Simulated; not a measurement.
# Diamond: the gap under uniform expansion and compression

Diamond (C) in the cubic space group Fd3̄m; a = 3.554 Å. The volume was set and the cell shape and atoms relaxed; bands by Quantum ESPRESSO with PBEsol. The gap is that between the band edges, searched over the whole zone.

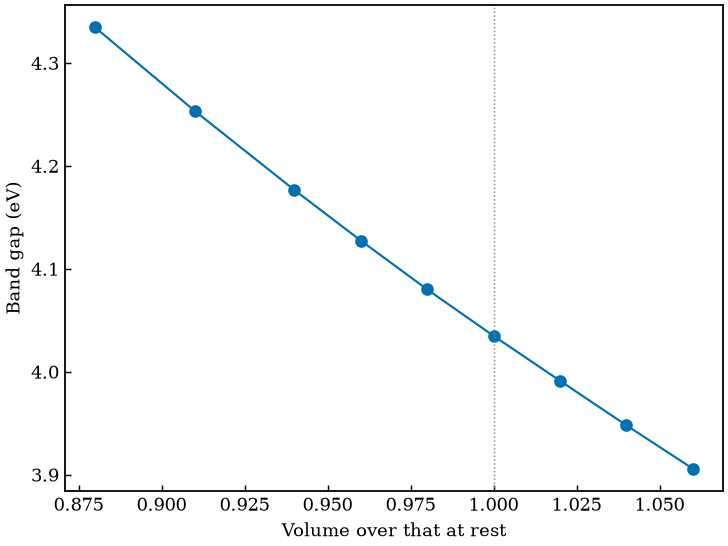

Around the cell at rest the gap narrows as the crystal expands: dE_g/d(ln V) is −2.2 eV, or 5 meV/GPa. PBEsol as a rule gives gaps that are too small; their change with strain is more reliable.

Unless a measurement is named, the values are calculated.

Measured cost of this study's runs, whether or not they are used above (Quantum ESPRESSO's pw.x, PBEsol, C, 2 atoms, cutoff 45 Ry), all on 3 MPI ranks of Intel Xeon at 2.80GHz (Skylake/Cascade Lake), shared host:

| run | k-mesh | dense mesh | runs | wall time |
| --- | --- | --- | --- | --- |
| SCF | 8×8×8 | – | 11 | 2.2 to 3.8 s each |
| cell relaxation | 8×8×8 | – | 1 | 5.8 s |
| states at fixed density | 16×16×16 | 16×16×16 | 9 | 2.9 to 5.3 s each |
| bands at fixed density | – | – | 30 | 1.9 to 4.9 s each |

Each time is that of one step. Some steps read the files of earlier runs, which need not all be listed here.

[This study's Quantum ESPRESSO runs used version 7.5.]
